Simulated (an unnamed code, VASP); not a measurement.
# Cr2CdSe4 in two plane-wave programs

One calculation is typed for both programs; each brings its own data sets and cutoff. How far apart do they land?

Calculated with the unnamed code; plane waves, with VASP 6.6.1 beside it; single point at PBE, DFT+U.

In doubt: warnings of the run leave room for a lower electronic state, so energies may not be the lowest and differences between runs may mislead.

### 1. Starting point

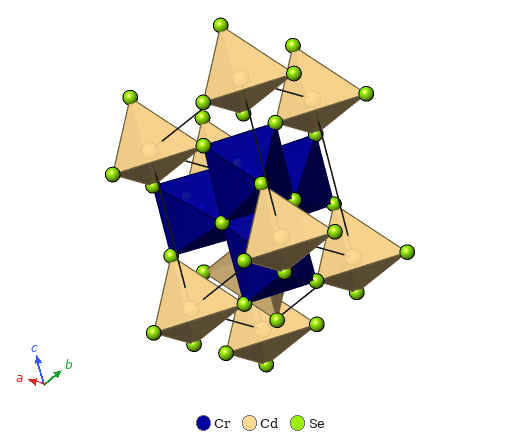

The cell as given, from a free direction (chromium blue, cadmium orange, selenium green). Some periodic images of atoms are drawn too.

### 2. The unnamed code: single point, PBE, DFT+U

The unnamed code runs on its default PAW (the set named soft_2) files.

With cell and atoms fixed, the geometry can't cause a difference; cores, projectors, grids and the points listed under the comparison can.

input.yaml

```yaml
crystal:
  lattice:
    - [0.0, 5.37, 5.37]
    - [5.37, 0.0, 5.37]
    - [5.37, 5.37, 0.0]
  atoms:
    - { symbol: Cr, position: [0.625, 0.625, 0.625], spin: 3.0 }
    - { symbol: Cr, position: [0.125, 0.625, 0.625], spin: 3.0 }
    - { symbol: Cr, position: [0.625, 0.625, 0.125], spin: 3.0 }
    - { symbol: Cr, position: [0.625, 0.125, 0.625], spin: -3.0 }
    - { symbol: Cd, position: [0.0, 0.0, 0.0] }
    - { symbol: Cd, position: [0.25, 0.25, 0.25] }
    - { symbol: Se, position: [0.3894, 0.3894, 0.3894] }
    - { symbol: Se, position: [0.4182, 0.8606, 0.8606] }
    - { symbol: Se, position: [0.3894, 0.3894, 0.8318] }
    - { symbol: Se, position: [0.8606, 0.4182, 0.8606] }
    - { symbol: Se, position: [0.8318, 0.3894, 0.3894] }
    - { symbol: Se, position: [0.8606, 0.8606, 0.8606] }
    - { symbol: Se, position: [0.3894, 0.8318, 0.3894] }
    - { symbol: Se, position: [0.8606, 0.8606, 0.4182] }
hamiltonian:
  xc: pbe
  pseudopotentials: { kind: paw }
  hubbard: { sites: [{ species: Cr, l: d, u_eff: 3.5 }] }
magnetization:
  spin_polarized: true
kpoints:
  mp_grid: { grid: [6, 6, 6] }
scf:
  occupations: { method: fermi_dirac, width: 0.1 }
  n_extra_bands: 15
output:
  forces: true
  stress: true
  eigenvalues: true
```

Started as:

```
$ dft run input.yaml --threads 4 --pin off --max-ram 9216MiB --backend cpu --events-out ev --progress --plain --runs-dir out
```

Numbers of over 12 decimals in the logs are rounded to 6 here.

The program printed:

```text
Warning: the band count 127 (scf.n_extra_bands) hosts the net moment |M| = 6.0000 μB (N_el = 224) but caps the reachable moment at 2·n_bands − N_el = 30.0000 μB, below the 142 bands that the automatic rule leaves for it — a moment growing past the seed, or the majority channel's smearing tail, pins there with fewer empty majority states than that count leaves; raise or omit scf.n_extra_bands unless the cap is intended
Cr: projections on atomic orbitals take those of the free atom [Ne] 3s2 3p6 3d5 4s1, of charge +0.00 (hamiltonian.pseudopotentials.projection_atoms); the dataset's partial waves leave at most 7.0e-7 of an orbital's norm unspanned inside its sphere
Cd: projections on atomic orbitals take those of the free atom [Ar 3d10] 4s2 4p6 4d10 5s2, of charge +0.00 (hamiltonian.pseudopotentials.projection_atoms); the dataset's partial waves leave at most 1.3e-5 of an orbital's norm unspanned inside its sphere
Se: projections on atomic orbitals take those of the free atom [Ar] 3d10 4s2 4p4, of charge +0.00 (hamiltonian.pseudopotentials.projection_atoms); the dataset's partial waves leave at most 2.3e-6 of an orbital's norm unspanned inside its sphere
scf.n_extra_bands = 15 over 112 filled bands (N_el = 224.0): the run solves 127 bands
Engine: dft, aarch64-unknown-linux-gnu
Pseudopotentials: kind: paw
Pseudopotential: Cr, paw, valence charge 14, recommended cutoff 420 eV (normal), Cr.paw
Pseudopotential: Cd, paw, valence charge 20, recommended cutoff 420 eV (normal), Cd.paw
Pseudopotential: Se, paw, valence charge 16, recommended cutoff 420 eV (normal), Se.paw
Functional definition: PBE
  parameter kappa = 0.804
  parameter beta = 0.066725
  exchange = pbe_x(kappa = kappa, mu = beta*pi^2/3)
  correlation = pbe_c(beta = beta)
Crystal: 14 atoms, lattice volume = 309.708 Å³
Basis set: ecut = 420 eV, 5985 PW (Γ), exchange–correlation on 108×108×108 points (8 copies of the dense FFT grid, shifted against one another)
Bands: 127, of which v1, the nominal top of the filled ones, is band 112 counted from 1 (111 counted from 0)
Symmetry: 12 space group operations
Space group: R-3m (ITA 166), of the structure as read, at distance tolerance 6.8e-5 Å
Magnetic group: BNS 166.97 (UNI 1327), of the structure as read, at distance tolerance 6.8e-5 Å
k-points: 32 of 216
Non-local potential: Cr, projectors of the file, l = 0: 3, l = 1: 2, l = 2: 3, l = 3: 1
Non-local potential: Cd, projectors of the file, l = 0: 3, l = 1: 2, l = 2: 2, l = 3: 1
Non-local potential: Se, projectors of the file, l = 0: 2, l = 1: 2, l = 2: 3, l = 3: 1
PAW form: soft (Blöchl's): semilocal exchange-correlation on the pseudo side does not see the compensation charge
PAW one-centre angular grid: Cr, 590 points (default); XC on 64 Gauss nodes
PAW one-centre angular grid: Cd, 590 points (default); XC on 64 Gauss nodes
PAW one-centre angular grid: Se, 590 points (default); XC on 64 Gauss nodes
Initial density: superposition of atomic densities (chi_scale 0.1, normalization cell, long waves kept (reshape's long-wave potential 0.04 eV rms))
Starting moments: Σ|m| = 12 μB on 4 of 14 sites
Initial wavefunctions: pseudopotential atomic-orbital guess
Functional: x = pbe(κ = 0.804, μ = 0.219515), c = pbe(β = 0.066725)
SCF iter   1: F=—  HF=-73770.966016 eV  |F-HF|=—  |Δ(HF+E_count)|=         —  Δρ=3.63e-2 (↑3.63e-2 ↓3.07e-2)  dr2=9.78e0  dr2_m=1.18e0  M=6.164 μB ∫|m|=16.057 μB  β_m=1.00  ethr=3.10e-3  ⟨swp⟩=5.3  Hψ=26955  notcnv=0
preconditioner: auto → Kerker (q_TF=auto, 2.585 Å⁻¹)  [metal: Δε(μ)=0.006 eV  Ē_g=8.280 eV  σ=0.100 eV  W_gap=0.01  n_scr=88 (ndim 8)  ℏωp=20.7 eV  f_vac=0.055  D(μ)=3.09/eV (n_scr^D=14)]
spin=Collinear: Kerker preconditioning applied to the charge; magnetization (m = ρ↑ − ρ↓) channel mixes plain (no charge-response kernel on spin).
SCF iter   2: F=—  HF=-73771.429199 eV  |F-HF|=—  |Δ(HF+E_count)|=   4.63e-1  Δρ=1.78e-2 (↑1.78e-2 ↓1.66e-2)  dr2=3.15e0  dr2_m=5.44e-2  M=6.010 μB ∫|m|=16.438 μB  β_m=0.30  ethr=3.10e-3  ⟨swp⟩=2.0  Hψ=13199  notcnv=0  defer=57
SCF iter   3: F=—  HF=-73771.565844 eV  |F-HF|=—  |Δ(HF+E_count)|=   1.37e-1  Δρ=1.08e-2 (↑1.08e-2 ↓9.47e-3)  dr2=9.50e-1  dr2_m=4.10e-2  M=6.005 μB ∫|m|=16.317 μB  β_m=0.30  ethr=1.41e-3  ⟨swp⟩=2.3  Hψ=11712  notcnv=0  defer=58
SCF iter   4: F=—  HF=-73771.805626 eV  |F-HF|=—  |Δ(HF+E_count)|=   2.40e-1  Δρ=5.36e-3 (↑5.36e-3 ↓4.88e-3)  dr2=1.88e-1  dr2_m=1.73e-2  M=6.004 μB ∫|m|=16.272 μB  β_m=0.30  ethr=4.24e-4  ⟨swp⟩=2.6  Hψ=12274  notcnv=0  defer=58
SCF iter   5: F=—  HF=-73772.008920 eV  |F-HF|=—  |Δ(HF+E_count)|=   2.03e-1  Δρ=2.51e-3 (↑2.51e-3 ↓2.48e-3)  dr2=3.29e-2  dr2_m=1.32e-2  M=6.004 μB ∫|m|=16.184 μB  β_m=0.30  ethr=8.38e-5  ⟨swp⟩=2.1  Hψ=17085  notcnv=0  defer=157
SCF iter   6: F=—  HF=-73772.149716 eV  |F-HF|=—  |Δ(HF+E_count)|=   1.41e-1  Δρ=2.46e-3 (↑2.46e-3 ↓2.23e-3)  dr2=2.92e-2  dr2_m=1.17e-2  M=6.003 μB ∫|m|=16.104 μB  β_m=0.30  ethr=1.47e-5  ⟨swp⟩=1.8  Hψ=9124  notcnv=0  defer=168
SCF iter   7: F=—  HF=-73772.263145 eV  |F-HF|=—  |Δ(HF+E_count)|=   1.13e-1  Δρ=4.11e-3 (↑4.11e-3 ↓3.49e-3)  dr2=2.08e-1  dr2_m=2.45e-3  M=6.006 μB ∫|m|=16.210 μB  β_m=1.00  ethr=1.30e-5  ⟨swp⟩=2.2  Hψ=16001  notcnv=0  defer=181
[...]
SCF iter  17: F=—  HF=-73772.341166 eV  |F-HF|=—  |Δ(HF+E_count)|=   1.94e-3  Δρ=5.63e-4 (↑5.63e-4 ↓4.66e-4)  dr2=2.61e-4  dr2_m=7.19e-4  M=6.003 μB ∫|m|=15.659 μB  β_m=0.34  ethr=3.98e-8  ⟨swp⟩=2.0  Hψ=15298  notcnv=0  defer=238
SCF iter  18: F=—  HF=-73772.342172 eV  |F-HF|=—  |Δ(HF+E_count)|=   1.01e-3  Δρ=2.92e-4 (↑2.84e-4 ↓2.92e-4)  dr2=8.42e-6  dr2_m=2.32e-4  M=6.004 μB ∫|m|=15.621 μB  β_m=0.77  ethr=3.98e-8  ⟨swp⟩=2.1  Hψ=15033  notcnv=0  defer=238
SCF iter  19: F=—  HF=-73772.342874 eV  |F-HF|=—  |Δ(HF+E_count)|=   7.02e-4  Δρ=6.15e-5 (↑6.15e-5 ↓5.66e-5)  dr2=4.42e-5  dr2_m=8.17e-7  M=6.004 μB ∫|m|=15.548 μB  β_m=0.88  ethr=3.76e-9  ⟨swp⟩=3.0  Hψ=18162  notcnv=0  defer=238
SCF iter  20: F=—  HF=-73772.342872 eV  |F-HF|=—  |Δ(HF+E_count)|=   1.41e-6  Δρ=3.11e-5 (↑3.11e-5 ↓1.71e-5)  dr2=7.40e-6  dr2_m=3.88e-7  M=6.004 μB ∫|m|=15.545 μB  β_m=0.74  ethr=3.76e-9  ⟨swp⟩=2.0  Hψ=15135  notcnv=0  defer=232
SCF iter  21: F=—  HF=-73772.342871 eV  |F-HF|=—  |Δ(HF+E_count)|=   1.30e-6  Δρ=9.74e-6 (↑4.41e-6 ↓9.74e-6)  dr2=8.09e-7  dr2_m=3.54e-8  M=6.004 μB ∫|m|=15.545 μB  β_m=0.68  ethr=3.30e-9  ⟨swp⟩=2.0  Hψ=11482  notcnv=0  defer=232
iter 22 met the thresholds in force, and the SCF goes on: an eigenvalue changes by 0.83 meV, over its tolerance of 0.50 meV (output.eigenvalues, Limitations)
SCF iter  22: F=-73772.342871 eV  HF=-73772.342871 eV  |F-HF|=2.15e-8  |Δ(HF+E_count)|=   5.85e-8  Δρ=2.77e-6 (↑1.45e-6 ↓2.77e-6)  dr2=5.90e-8  dr2_m=2.96e-9  M=6.004 μB ∫|m|=15.545 μB  β_m=0.76  ethr=4.46e-11  ⟨swp⟩=6.8  Hψ=36129  notcnv=0
SCF iter  23: F=-73772.342871 eV  HF=-73772.342871 eV  |F-HF|=1.10e-8  |Δ(HF+E_count)|=   8.63e-9  Δρ=1.21e-6 (↑1.19e-6 ↓1.21e-6)  dr2=2.31e-8  dr2_m=8.35e-10  M=6.004 μB ∫|m|=15.545 μB  ethr=2.63e-11  ⟨swp⟩=1.6  Hψ=23759  notcnv=0
SCF 1 converged in 23 iterations: F = -73772.342871 eV  dr2 = 2.31e-8
  greatest PAW one-centre occupation: 1.000 electrons in one spin orbital (limit 2), on the Cd atom at site 5 (counted from 0), in its partial waves of l = 0
WARN: an SCF from ferromagnetic starting moments (3.27, 3.27, 3.27, 3.21, 0.00, 0.00, 0.00, 0.00, 0.00, 0.00, 0.00, 0.00, 0.00, 0.00 Bohr magnetons, atom by atom) was not made, by what the run has read of turns of its moments that order reads lower: the deck asks for what bars it, or types moments that do (magnetization.spin_polarized, in the input reference, names some of the keys), or the run goes by scf.lower_state_search: light, the default, which as a rule tries one only behind a close that has lost an order of both signs, or on which an open d or half-filled 4f shell of a PAW file has lost a moment that was set nearer to Hund's than to what is left; [rest of the remark cut]
SCF converged after 23 iterations
an eigenvalue changed by more than its tolerance at an iteration that met the thresholds in force, so the SCF went on 1 time: the last check found none over its tolerance
Magnetization: 6.0036 μB (115.0018 up, 108.9982 down)
Absolute magnetization: 15.5168 μB (∫|ρ↑−ρ↓|, with the PAW one-centre terms)
Spin contamination: 3.8818 ħ² per cell (⟨S²⟩ above its minimum at these occupations)
Per-site moments (μB) at R_I (Å): [(3.112683, 1.047659), (3.112683, 1.047659), (3.112683, 1.047659), (-3.047600, 1.047659), (-0.00451475, 1.069674), (-0.00451475, 1.069674), (-0.064928, 1.047659), (-0.064928, 1.047659), (-0.064928, 1.047659), (-0.177493, 1.047659), (-0.064928, 1.047659), (-0.064928, 1.047659), (-0.177493, 1.047659), (-0.064928, 1.047659)]
Free energy (F): -73772.342871 eV
Harris-Foulkes:  -73772.342871 eV  (|F-HF|=1.10e-8)
Internal energy: -73772.327734 eV  (E = F + TS)
E sigma→0 (E₀):  -73772.335303 eV
Entropy (-TS):   -0.015137 eV (-1.081 meV/atom)
Fermi energy:    9.820801 eV
--- Per-component energies (eV) ---
  E_band       = -4917.515551
  E_kinetic    = 3331.029856
  E_local      = -33699.690026  (includes V_loc(G=0)·N_el)
  E_nonlocal   = -4371.818034
  E_hartree    = 16038.044321
  E_xc         = -1745.565789
  E_vxc        = -1940.743963  (∫ρ·V_xc dr)
  E_hubbard    = 7.200800  (on-site DFT+U / exact-exchange correction)
  E_vhub       = -18.593365  (the Hubbard potential's part of the band-sum identity)
  E_paw        = -28245.279202  (= ΣΔE_a)
  E_vpaw       = -293.797091  (= ΣTr[D̂ρ^β])
  E_aug_tail   = -0.003346  (compensation charges beyond the density's cutoff)
  E_ewald      = -25086.246314
  E_smearing   = -0.015137  (= −TS)
  E_closure    = 0.000000  (closes the sum)
  Σ components = -73772.342871   (vs F -73772.342871, Δ=0.00e0)
--- Forces (eV/Å), atoms counted from 1 ---
  atom   1  Cr     0.00000000    -0.00000000    -0.00000000
  atom   2  Cr     0.00000000    -0.00000000     0.00000000
  atom   3  Cr     0.00000000    -0.00000000     0.00000000
  atom   4  Cr     0.00000000     0.00000000     0.00000000
  atom   5  Cd    -0.01563284     0.01563284    -0.01563284
  atom   6  Cd     0.01563284    -0.01563284     0.01563284
  atom   7  Se    -0.10918745    -0.10613321    -0.10918745
  atom   8  Se     0.10918745    -0.10918745    -0.10613321
  atom   9  Se     0.10613321     0.10918745    -0.10918745
  atom  10  Se    -0.05359261     0.05359261    -0.05359261
  atom  11  Se    -0.10918745     0.10918745     0.10613321
  atom  12  Se     0.10918745     0.10613321     0.10918745
  atom  13  Se     0.05359261    -0.05359261     0.05359261
  atom  14  Se    -0.10613321    -0.10918745     0.10918745
  max |Σ_I F_I| component: 6.94e-17 eV/Å
--- Stress (GPa, compression-positive) ---
        4.696867       0.141683      -0.141683
        0.141683       4.696867       0.141683
       -0.141683       0.141683       4.696867
  P = ⅓ Tr σ = 4.6969 GPa (46.969 kbar)
--- Band table (eV; the first three rows and the last of 64) ---
  k-point 0 ↑: bands = [... 108 lower, 8.0487, 8.0487, 8.2905, 8.2905, 9.5890, 9.5890, 9.5924, 11.0801, ... 11 higher]
  k-point 1 ↑: bands = [... 108 lower, 8.0179, 8.1121, 8.1642, 8.2974, 9.0244, 9.5430, 9.5564, 10.9019, ... 11 higher]
  k-point 2 ↑: bands = [... 108 lower, 7.9369, 8.1124, 8.2436, 8.2629, 8.4743, 9.3402, 9.3846, 10.5747, ... 11 higher]
  k-point 31 ↓: bands = [... 108 lower, 8.7460, 10.5796, 10.9894, 12.2992, 12.3528, 12.5732, 12.7338, 12.9218, ... 11 higher]
Occupation matrices written to <dir>
```

Wall time 2.1 min (4 threads of Arm Neoverse V1, shared host); peak memory 2.9 GiB; 8.3 min of CPU time.

Reading the cycles: dr2 is the Hartree energy of the density residual (eV), the measure of convergence; HF is the Harris–Foulkes estimate of the energy, which meets the free energy F at convergence.

The run ends at a pressure of 4.70 GPa, with forces up to 0.19 eV/Å.

(Part 1 of 2 ends here.)

[Lines on the potential files, build, host, timing and source positions are cut from VASP's logs without a mark.]

[Logs are printed without paths, hosts, clocks, repeated set-up lines and the standing remarks that a program may print on its own settings, such as how far it seeks lower states.]

[Hosts, paths, dates, database ids (printed as entryN), source tags and the programs' standing remarks are cut or masked in the printed files.]
